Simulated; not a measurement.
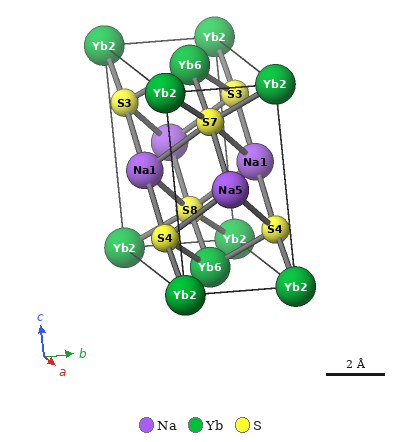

Fig. 1: The structure as given in the input (ball-and-stick view of the cell of the calculation, seen slightly off an axis; atoms are numbered from 1 in the order of the input).

## Run report: NaYbS₂, geometry relaxation (part 1 of 5)

System: NaYbS₂ (C2/m, 8 atoms in the cell).
Method: DFT, PBE, plane waves, PAW, Ueff = 6 eV on Yb f, spin-polarised.

The structure derives from an entry of the Crystallography Open Database. Figures and captions count atoms from 1; the log counts them from 0 in places.

### The program's output
```
Warning: basis.ecutwfc = 300 eV is below the records' recommended 420 eV, and the density's cutoff is lower with it unless basis.ecutrho_ratio is high enough to keep the records' density cutoff: compare with a run at a higher cutoff
Warning: basis.ecutrho_ratio = 4 (ecutrho = 1200 eV) is below the records' recommended 1680 eV
Warning: crystal.symmetry: narrowed to the stabiliser of the occupation matrices — unitary ops 4 → 4, anti-unitary 4 → 0; lowered by the specified shells (site 1, l: f), (site 5, l: f); largest admitted image defect 4.4e-12, smallest excluded 4.0e-6 — at a rounding scale rather than a splitting's, so precision (not physics) most likely lowered the group: (i) a fixed point transcribed at too few decimals — re-emit the block at full precision (to 7 decimals or more, rounded to nearest) from a symmetrised source (a converged report's `n_mat` / `n_mat_spinor`) (of a frozen-density pass: in the run whose state it reads); (ii) an ideal-frame block (an integer orbital projector, an idealised texture) on a cell whose axes stand turned off the Cartesian frame, by the skew part of `crystal.lattice` components quoted to fewer than ~8 significant digits (a pasted vc-relax cell, a converted CIF) or by a rigid turn of the whole cell — no re-emission of the block helps: idealise the lattice (type its vectors, and each `position_ang` with them, on the ideal axes at full precision, or, with the positions in fractional coordinates, give it by lengths and angles where the standard orientation, in which the cell is then laid, is the block's frame; more digits alone cure only the first) (of a frozen-density pass: in the run whose state it reads); (iii) or the lowering is deliberate and this small, and then it is physics — the group the occupation matrices admit
Na: projections on atomic orbitals take those of the free atom [He] 2s2 2p6 3s1, of charge +0.00 (hamiltonian.pseudopotentials.projection_atoms); the dataset's partial waves leave at most 1.8e-8 of an orbital's norm unspanned inside its sphere
Yb: projections on atomic orbitals take those of the free atom [Kr 4d10] 4f14 5s2 5p6 5d0 6s2, of charge +0.00 (hamiltonian.pseudopotentials.projection_atoms); the dataset's partial waves leave at most 1.5e-4 of an orbital's norm unspanned inside its sphere
S: projections on atomic orbitals take those of the free atom [Ne] 3s2 3p4, of charge +0.00 (hamiltonian.pseudopotentials.projection_atoms); the dataset's partial waves leave at most 1.6e-7 of an orbital's norm unspanned inside its sphere
hamiltonian.hubbard.sites[].starting_ns: atoms 1, 5 take their starting occupation matrices from start.occupation_matrices, whose run converged (SHA-256 )
Engine: dft, aarch64-unknown-linux-gnu
Pseudopotentials: kind: paw
Pseudopotential: Na, paw, valence charge 9, recommended cutoff 420 eV (normal), Na.paw
Pseudopotential: Yb, paw, valence charge 24, recommended cutoff 420 eV (normal), Yb.paw
Pseudopotential: S, paw, valence charge 6, recommended cutoff 420 eV (normal), S.paw
Functional definition: PBE
  parameter kappa = 0.804
  parameter beta = 0.06672455060314922
  exchange = pbe_x(kappa = kappa, mu = beta*pi^2/3)
  correlation = pbe_c(beta = beta)
Crystal: 8 atoms, lattice volume = 187.197 Å³
Basis set: ecut = 300 eV, 2211 PW (Γ), exchange–correlation on 80×48×80 points (8 copies of the dense FFT grid, shifted against one another)
Bands: 55, of which v1, the nominal top of the filled ones, is band 45 counted from 1 (44 counted from 0)
Symmetry: 4 space group operations
Space group: P2/m (ITA 10), of the structure as read, at distance tolerance 5.7e-5 Å
Magnetic group: BNS 10.49 (UNI 56), of the structure as read, at distance tolerance 5.7e-5 Å
k-points: 30 of 64
Non-local potential: Na, projectors of the file, l = 0: 3, l = 1: 2, l = 2: 1
Non-local potential: Yb, projectors of the file, l = 0: 3, l = 1: 2, l = 2: 2, l = 3: 3
Non-local potential: S, projectors of the file, l = 0: 2, l = 1: 2, l = 2: 2
PAW form: soft (Blöchl's): semilocal exchange-correlation on the pseudo side does not see the compensation charge
PAW one-centre angular grid: Na, 110 points (default); XC on 64 Gauss nodes
PAW one-centre angular grid: Yb, 590 points (default); XC on 64 Gauss nodes
PAW one-centre angular grid: S, 110 points (default); XC on 64 Gauss nodes
Initial density: superposition of atomic densities (chi_scale 0.1, normalization cell, long waves kept (reshape's long-wave potential 0.14 eV rms))
Starting moments: Σ|m| = 1.66 μB on 2 of 8 sites
Starting magnetic order: antiferromagnet; a translation exchanges its spin sublattices: spin-degenerate at every k-point
Initial wavefunctions: pseudopotential atomic-orbital guess
Functional: x = pbe(κ = 0.804, μ = 0.2195149727645171), c = pbe(β = 0.06672455060314922)
SCF iter   1: F=—  HF=-34184.765062 eV  |F-HF|=—  |Δ(HF+E_count)|=         —  Δρ=4.16e-2 (↑4.16e-2 ↓4.16e-2)  dr2=1.21e1  dr2_m=8.65e-1  M=0.000 μB ∫|m|=2.047 μB  β_m=1.00  ethr=3.10e-3  ⟨swp⟩=6.3  Hψ=11605  notcnv=0  defer=18
preconditioner: auto → Resta (q_TF=auto, 2.415 Å⁻¹)  ε∞=4.9  [insulator: Δε(μ)=2.673 eV  Ē_g=11.453 eV  σ=0.050 eV  W_gap=1.00  n_scr=48 (ndim 8)  ℏωp=22.7 eV  f_vac=0.000  D(μ)=0.00/eV (n_scr^D=0)  ε∞_Penn≈4.9]
spin=Collinear: Resta preconditioning applied to the charge; magnetization (m = ρ↑ − ρ↓) channel mixes plain (no charge-response kernel on spin).
SCF iter   2: F=—  HF=-34182.073420 eV  |F-HF|=—  |Δ(HF+E_count)|=    2.69e0  Δρ=3.67e-2 (↑3.67e-2 ↓3.67e-2)  dr2=3.21e0  dr2_m=1.38e0  M=0.000 μB ∫|m|=1.093 μB  β_m=0.30  ethr=3.10e-3  ⟨swp⟩=3.9  Hψ=7250  notcnv=0  defer=200
preconditioner: auto → Kerker (q_TF=auto, 2.415 Å⁻¹)  [metal: Δε(μ)=0.027 eV  Ē_g=9.194 eV  σ=0.050 eV  W_gap=0.30  n_scr=48 (ndim 8)  ℏωp=20.7 eV  f_vac=0.000  D(μ)=3.33/eV (n_scr^D=10)]
spin=Collinear: Kerker preconditioning applied to the charge; magnetization (m = ρ↑ − ρ↓) channel mixes plain (no charge-response kernel on spin).
SCF iter   3: F=—  HF=-34182.523798 eV  |F-HF|=—  |Δ(HF+E_count)|=   4.50e-1  Δρ=2.45e-2 (↑2.45e-2 ↓2.45e-2)  dr2=5.46e0  dr2_m=1.41e-1  M=0.000 μB ∫|m|=2.045 μB  β_m=1.00  ethr=3.10e-3  ⟨swp⟩=2.5  Hψ=6343  notcnv=0  defer=216
SCF iter   4: F=—  HF=-34182.034917 eV  |F-HF|=—  |Δ(HF+E_count)|=   4.89e-1  Δρ=5.43e-2 (↑5.43e-2 ↓5.43e-2)  dr2=9.69e0  dr2_m=2.99e0  M=-0.000 μB ∫|m|=0.614 μB  β_m=0.30  ethr=3.10e-3  ⟨swp⟩=3.4  Hψ=7053  notcnv=0  defer=198
SCF iter   5: F=—  HF=-34181.921532 eV  |F-HF|=—  |Δ(HF+E_count)|=   1.13e-1  Δρ=2.12e-2 (↑2.12e-2 ↓2.12e-2)  dr2=2.59e0  dr2_m=2.34e-1  M=0.000 μB ∫|m|=2.016 μB  β_m=1.00  ethr=3.10e-3  ⟨swp⟩=2.5  Hψ=6103  notcnv=0  defer=218
SCF iter   6: F=—  HF=-34181.476767 eV  |F-HF|=—  |Δ(HF+E_count)|=   4.45e-1  Δρ=1.03e-2 (↑1.03e-2 ↓1.03e-2)  dr2=7.85e-1  dr2_m=1.91e-2  M=-0.000 μB ∫|m|=1.928 μB  β_m=0.30  ethr=2.88e-3  ⟨swp⟩=2.1  Hψ=4325  notcnv=0  defer=182
SCF iter   7: F=—  HF=-34181.508591 eV  |F-HF|=—  |Δ(HF+E_count)|=   3.18e-2  Δρ=7.84e-3 (↑7.84e-3 ↓7.78e-3)  dr2=1.03e-1  dr2_m=8.30e-2  M=0.002 μB ∫|m|=1.787 μB  β_m=0.30  ethr=8.73e-4  ⟨swp⟩=1.8  Hψ=3896  notcnv=0  defer=182
Mixer restart at iter 7: flushing history
SCF iter   8: F=—  HF=-34181.545554 eV  |F-HF|=—  |Δ(HF+E_count)|=         —  Δρ=1.12e-2 (↑6.56e-3 ↓1.12e-2)  dr2=5.79e-2  dr2_m=1.33e-1  M=-0.067 μB ∫|m|=1.664 μB  β_m=0.30  ethr=1.15e-4  ⟨swp⟩=2.1  Hψ=6074  notcnv=0  defer=182
SCF iter   9: F=—  HF=-34181.583042 eV  |F-HF|=—  |Δ(HF+E_count)|=   3.75e-2  Δρ=1.14e-2 (↑1.14e-2 ↓6.29e-3)  dr2=2.78e-1  dr2_m=8.63e-2  M=0.136 μB ∫|m|=1.713 μB  β_m=0.30  ethr=6.44e-5  ⟨swp⟩=2.0  Hψ=5450  notcnv=0  defer=182
SCF iter  10: F=—  HF=-34181.596101 eV  |F-HF|=—  |Δ(HF+E_count)|=   1.31e-2  Δρ=1.40e-2 (↑1.40e-2 ↓5.24e-3)  dr2=4.42e-1  dr2_m=1.06e-1  M=0.189 μB ∫|m|=1.656 μB  β_m=0.30  ethr=6.44e-5  ⟨swp⟩=2.0  Hψ=4883  notcnv=0  defer=182
SCF iter  11: F=—  HF=-34181.769224 eV  |F-HF|=—  |Δ(HF+E_count)|=   1.73e-1  Δρ=3.95e-2 (↑3.95e-2 ↓8.30e-3)  dr2=3.75e0  dr2_m=6.46e-1  M=0.453 μB ∫|m|=1.415 μB  β_m=0.30  ethr=6.44e-5  ⟨swp⟩=1.6  Hψ=3516  notcnv=0  defer=182
SCF iter  12: F=—  HF=-34182.236369 eV  |F-HF|=—  |Δ(HF+E_count)|=   4.67e-1  Δρ=4.58e-2 (↑4.58e-2 ↓1.06e-2)  dr2=6.10e0  dr2_m=6.85e-1  M=0.689 μB ∫|m|=1.217 μB  β_m=0.30  ethr=6.44e-5  ⟨swp⟩=2.0  Hψ=4213  notcnv=0  defer=182
SCF iter  13: F=—  HF=-34182.781153 eV  |F-HF|=—  |Δ(HF+E_count)|=   5.45e-1  Δρ=4.16e-2 (↑4.16e-2 ↓1.58e-2)  dr2=6.63e0  dr2_m=3.78e-1  M=0.750 μB ∫|m|=1.208 μB  β_m=0.30  ethr=6.44e-5  ⟨swp⟩=1.6  Hψ=3881  notcnv=0  defer=182
SCF iter  14: F=—  HF=-34183.041991 eV  |F-HF|=—  |Δ(HF+E_count)|=   2.61e-1  Δρ=3.75e-2 (↑3.75e-2 ↓1.93e-2)  dr2=6.72e0  dr2_m=1.93e-1  M=0.769 μB ∫|m|=1.211 μB  β_m=0.30  ethr=6.44e-5  ⟨swp⟩=1.0  Hψ=3258  notcnv=0  defer=182
SCF iter  15: F=—  HF=-34183.198175 eV  |F-HF|=—  |Δ(HF+E_count)|=   1.56e-1  Δρ=3.47e-2 (↑3.47e-2 ↓2.20e-2)  dr2=6.84e0  dr2_m=9.75e-2  M=0.779 μB ∫|m|=1.214 μB  β_m=0.30  ethr=6.44e-5  ⟨swp⟩=1.0  Hψ=3769  notcnv=0  defer=182
Mixer restart at iter 15: flushing history
spin-set hold released at iteration 15 (site moments' squared step at or under half its running peak, from the soft ceiling on): the magnetisation degrees of freedom join the quasi-Newton model from the next iteration; the mixer history was flushed
SCF iter  16: F=—  HF=-34181.693645 eV  |F-HF|=—  |Δ(HF+E_count)|=    1.50e0  Δρ=8.42e-3 (↑8.42e-3 ↓5.62e-3)  dr2=8.23e-1  dr2_m=7.99e-3  M=0.587 μB ∫|m|=1.257 μB  β_m=0.31  ethr=6.44e-5  ⟨swp⟩=4.2  Hψ=9912  notcnv=0  defer=193
SCF iter  17: F=—  HF=-34181.512570 eV  |F-HF|=—  |Δ(HF+E_count)|=   1.81e-1  Δρ=1.04e-2 (↑1.04e-2 ↓5.69e-3)  dr2=9.54e-1  dr2_m=1.12e-2  M=0.648 μB ∫|m|=1.215 μB  β_m=0.37  ethr=6.44e-5  ⟨swp⟩=2.4  Hψ=6778  notcnv=0  defer=213
SCF iter  18: F=—  HF=-34181.471437 eV  |F-HF|=—  |Δ(HF+E_count)|=   4.11e-2  Δρ=4.10e-2 (↑4.10e-2 ↓3.88e-2)  dr2=7.72e0  dr2_m=9.81e-1  M=-0.154 μB ∫|m|=1.058 μB  β_m=0.38  ethr=6.44e-5  ⟨swp⟩=3.8  Hψ=7620  notcnv=0  defer=226  recentre
SCF iter  19: F=—  HF=-34181.315406 eV  |F-HF|=—  |Δ(HF+E_count)|=   1.56e-1  Δρ=1.74e-2 (↑1.74e-2 ↓3.80e-3)  dr2=5.54e-1  dr2_m=1.07e-1  M=0.395 μB ∫|m|=1.361 μB  β_m=0.47  ethr=6.44e-5  ⟨swp⟩=2.5  Hψ=6738  notcnv=0  defer=200
SCF iter  20: F=—  HF=-34181.364544 eV  |F-HF|=—  |Δ(HF+E_count)|=   4.91e-2  Δρ=2.33e-2 (↑1.47e-2 ↓2.33e-2)  dr2=1.41e0  dr2_m=3.31e-1  M=0.066 μB ∫|m|=1.178 μB  β_m=0.18  ethr=6.44e-5  ⟨swp⟩=2.1  Hψ=5955  notcnv=0  defer=190  recentre
SCF iter  21: F=—  HF=-34181.572667 eV  |F-HF|=—  |Δ(HF+E_count)|=   2.08e-1  Δρ=5.33e-2 (↑5.33e-2 ↓2.29e-2)  dr2=7.27e0  dr2_m=1.25e0  M=-0.333 μB ∫|m|=1.581 μB  β_m=0.41  ethr=6.44e-5  ⟨swp⟩=2.8  Hψ=6995  notcnv=0  defer=196
SCF iter  22: F=—  HF=-34181.630490 eV  |F-HF|=—  |Δ(HF+E_count)|=   5.78e-2  Δρ=5.32e-2 (↑5.32e-2 ↓4.31e-2)  dr2=1.10e1  dr2_m=1.72e0  M=-0.539 μB ∫|m|=1.252 μB  β_m=0.26  ethr=6.44e-5  ⟨swp⟩=2.5  Hψ=3993  notcnv=0  defer=196
SCF iter  23: F=—  HF=-34181.885110 eV  |F-HF|=—  |Δ(HF+E_count)|=   2.55e-1  Δρ=5.84e-2 (↑5.84e-2 ↓4.82e-2)  dr2=1.40e1  dr2_m=2.00e0  M=-0.606 μB ∫|m|=1.239 μB  β_m=0.05  ethr=6.44e-5  ⟨swp⟩=1.6  Hψ=3279  notcnv=0  defer=196
SCF iter  24: F=—  HF=-34181.622247 eV  |F-HF|=—  |Δ(HF+E_count)|=   2.63e-1  Δρ=4.58e-2 (↑4.58e-2 ↓3.72e-2)  dr2=7.50e0  dr2_m=1.40e0  M=-0.476 μB ∫|m|=1.323 μB  β_m=0.10  ethr=6.44e-5  ⟨swp⟩=2.4  Hψ=6279  notcnv=0  defer=200
SCF iter  25: F=—  HF=-34181.759199 eV  |F-HF|=—  |Δ(HF+E_count)|=   1.37e-1  Δρ=4.33e-2 (↑4.33e-2 ↓3.55e-2)  dr2=7.08e0  dr2_m=1.26e0  M=-0.474 μB ∫|m|=1.392 μB  β_m=0.14  ethr=6.44e-5  ⟨swp⟩=2.5  Hψ=5918  notcnv=0  defer=195
SCF iter  26: F=—  HF=-34181.597941 eV  |F-HF|=—  |Δ(HF+E_count)|=   1.61e-1  Δρ=3.38e-2 (↑3.38e-2 ↓2.21e-2)  dr2=3.50e0  dr2_m=7.11e-1  M=-0.315 μB ∫|m|=1.506 μB  β_m=0.32  ethr=6.44e-5  ⟨swp⟩=2.4  Hψ=6317  notcnv=0  defer=194
SCF iter  27: F=—  HF=-34181.437950 eV  |F-HF|=—  |Δ(HF+E_count)|=   1.60e-1  Δρ=1.35e-2 (↑1.14e-2 ↓1.35e-2)  dr2=5.62e-1  dr2_m=1.61e-1  M=0.028 μB ∫|m|=1.340 μB  β_m=0.26  ethr=6.44e-5  ⟨swp⟩=1.6  Hψ=3651  notcnv=0  defer=188
SCF iter  28: F=—  HF=-34181.409181 eV  |F-HF|=—  |Δ(HF+E_count)|=   2.88e-2  Δρ=7.37e-3 (↑6.88e-3 ↓7.37e-3)  dr2=1.30e-1  dr2_m=6.26e-2  M=0.163 μB ∫|m|=1.371 μB  β_m=0.26  ethr=6.44e-5  ⟨swp⟩=2.0  Hψ=3519  notcnv=0  defer=188
SCF iter  29: F=—  HF=-34181.381851 eV  |F-HF|=—  |Δ(HF+E_count)|=   2.73e-2  Δρ=7.13e-3 (↑7.13e-3 ↓6.13e-3)  dr2=9.79e-2  dr2_m=5.80e-2  M=0.196 μB ∫|m|=1.385 μB  β_m=0.23  ethr=6.44e-5  ⟨swp⟩=2.0  Hψ=4508  notcnv=0  defer=187
SCF iter  30: F=—  HF=-34181.410899 eV  |F-HF|=—  |Δ(HF+E_count)|=   2.90e-2  Δρ=6.02e-3 (↑5.73e-3 ↓6.02e-3)  dr2=7.43e-2  dr2_m=4.56e-2  M=0.195 μB ∫|m|=1.382 μB  β_m=0.31  ethr=6.44e-5  ⟨swp⟩=2.0  Hψ=5494  notcnv=0  defer=186
SCF iter  31: F=—  HF=-34181.426886 eV  |F-HF|=—  |Δ(HF+E_count)|=   1.60e-2  Δρ=7.97e-3 (↑7.31e-3 ↓7.97e-3)  dr2=1.63e-1  dr2_m=6.96e-2  M=0.142 μB ∫|m|=1.379 μB  β_m=0.02  ethr=6.44e-5  ⟨swp⟩=1.0  Hψ=3328  notcnv=0  defer=187
SCF iter  32: F=—  HF=-34181.472315 eV  |F-HF|=—  |Δ(HF+E_count)|=   4.54e-2  Δρ=2.56e-2 (↑2.56e-2 ↓1.78e-2)  dr2=1.95e0  dr2_m=4.48e-1  M=-0.179 μB ∫|m|=1.473 μB  β_m=0.02  ethr=6.44e-5  ⟨swp⟩=2.0  Hψ=3730  notcnv=0  defer=187  recentre
SCF iter  33: F=—  HF=-34181.502228 eV  |F-HF|=—  |Δ(HF+E_count)|=   2.99e-2  Δρ=3.08e-2 (↑3.08e-2 ↓2.02e-2)  dr2=2.65e0  dr2_m=6.13e-1  M=-0.252 μB ∫|m|=1.486 μB  β_m=0.03  ethr=6.44e-5  ⟨swp⟩=2.0  Hψ=4495  notcnv=0  defer=184
SCF iter  34: F=—  HF=-34181.429272 eV  |F-HF|=—  |Δ(HF+E_count)|=   7.30e-2  Δρ=3.28e-3 (↑2.82e-3 ↓3.28e-3)  dr2=9.32e-3  dr2_m=1.45e-2  M=0.254 μB ∫|m|=1.416 μB  β_m=0.08  ethr=6.44e-5  ⟨swp⟩=2.0  Hψ=4996  notcnv=0  defer=184
SCF iter  35: F=—  HF=-34181.442641 eV  |F-HF|=—  |Δ(HF+E_count)|=   1.34e-2  Δρ=5.62e-3 (↑5.62e-3 ↓2.51e-3)  dr2=3.33e-2  dr2_m=2.47e-2  M=0.229 μB ∫|m|=1.476 μB  β_m=0.23  ethr=1.04e-5  ⟨swp⟩=2.0  Hψ=4508  notcnv=0  defer=184
SCF iter  36: F=—  HF=-34181.580302 eV  |F-HF|=—  |Δ(HF+E_count)|=   1.38e-1  Δρ=2.80e-2 (↑2.80e-2 ↓5.83e-3)  dr2=1.61e0  dr2_m=3.65e-1  M=-0.144 μB ∫|m|=1.724 μB  β_m=0.15  ethr=1.04e-5  ⟨swp⟩=2.7  Hψ=6377  notcnv=0  defer=184  recentre
SCF iter  37: F=—  HF=-34181.542063 eV  |F-HF|=—  |Δ(HF+E_count)|=   3.82e-2  Δρ=2.45e-2 (↑2.45e-2 ↓1.26e-2)  dr2=1.49e0  dr2_m=3.56e-1  M=-0.197 μB ∫|m|=1.592 μB  β_m=0.07  ethr=1.04e-5  ⟨swp⟩=2.0  Hψ=4811  notcnv=0  defer=185
SCF iter  38: F=—  HF=-34181.537689 eV  |F-HF|=—  |Δ(HF+E_count)|=   4.37e-3  Δρ=7.59e-3 (↑7.59e-3 ↓5.31e-3)  dr2=2.77e-1  dr2_m=1.35e-2  M=0.327 μB ∫|m|=1.479 μB  β_m=0.30  ethr=1.04e-5  ⟨swp⟩=3.0  Hψ=7708  notcnv=0  defer=185
SCF iter  39: F=—  HF=-34181.581800 eV  |F-HF|=—  |Δ(HF+E_count)|=   4.41e-2  Δρ=1.94e-2 (↑1.94e-2 ↓1.60e-2)  dr2=1.25e0  dr2_m=3.01e-1  M=-0.219 μB ∫|m|=1.575 μB  β_m=0.17  ethr=1.04e-5  ⟨swp⟩=2.1  Hψ=6588  notcnv=0  defer=182  recentre
```

The run behind this (8 atoms in its input) needed 2.9 min of wall time on 2 threads of Arm Neoverse V2, with a peak memory of 1.1 GiB. Launch command: `dft run input.yaml --threads 2 --pin off --max-ram 5120MiB --backend cpu --events-out ev --progress --plain --runs-dir out`. The host was shared, so the time is rough. The program was a development build.
